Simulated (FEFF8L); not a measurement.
# Fine structure above the P K edge of CaRu₂P₂

CaRu₂P₂ (space group I4/mmm, No. 139), with a = 4.047 Å and c = 9.927 Å. The EXAFS of the P atoms was computed with FEFF from the structure: scattering paths within 4.8 Å, amplitude factor 0.9. Left: the oscillations, weighted by k². Right: the size of their Fourier transform over k from 3 to 11.5 1/Å. Ticks at the foot mark the neighbours' distances.

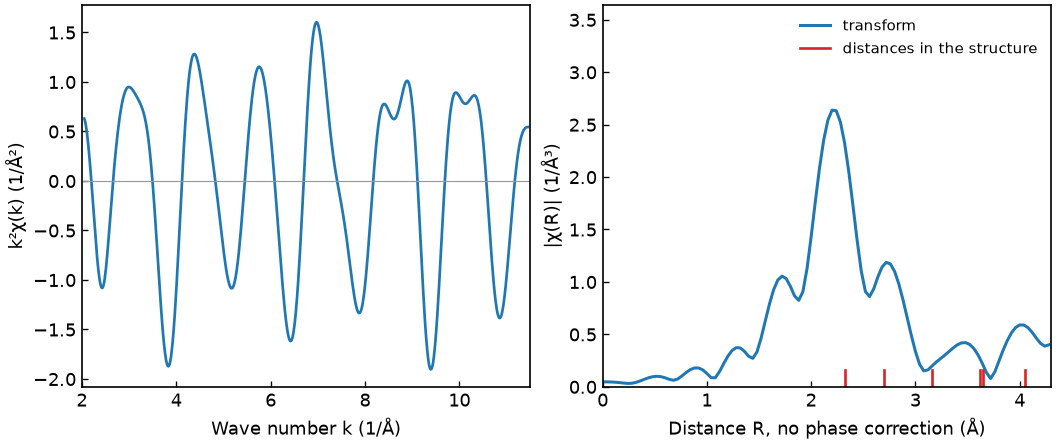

The nearest neighbours are four Ru at 2.32 Å, one P at 2.69 Å, four Ca at 3.16 Å, one Ca at 3.62 Å and four P at 3.65 Å. The transform's peaks needn't stand at these distances: no phase correction is made, shells interfere, scattering over several neighbours adds peaks of its own, and a heavy neighbour alone can give two peaks. The highest peak lies at 2.22 Å. The damping is that of 150 K in a Debye model with an assumed Debye temperature of 350 K. One Debye temperature serves for all pairs, so stiff bonds are damped too much and soft ones too little. The cell comes from a calculation, not from diffraction.

Wall times in the study that this comes from, which may hold more runs than are used here (FEFF8L, CaP2Ru2, core hole full), all on 1 thread of Arm Neoverse N1, shared host:

| run | wall time |
| --- | --- |
| EXAFS paths | 13 s |
| EXAFS from stored paths | 0.07 s |

Each time is that of one step. Some steps read the files of earlier runs, which need not all be listed here.
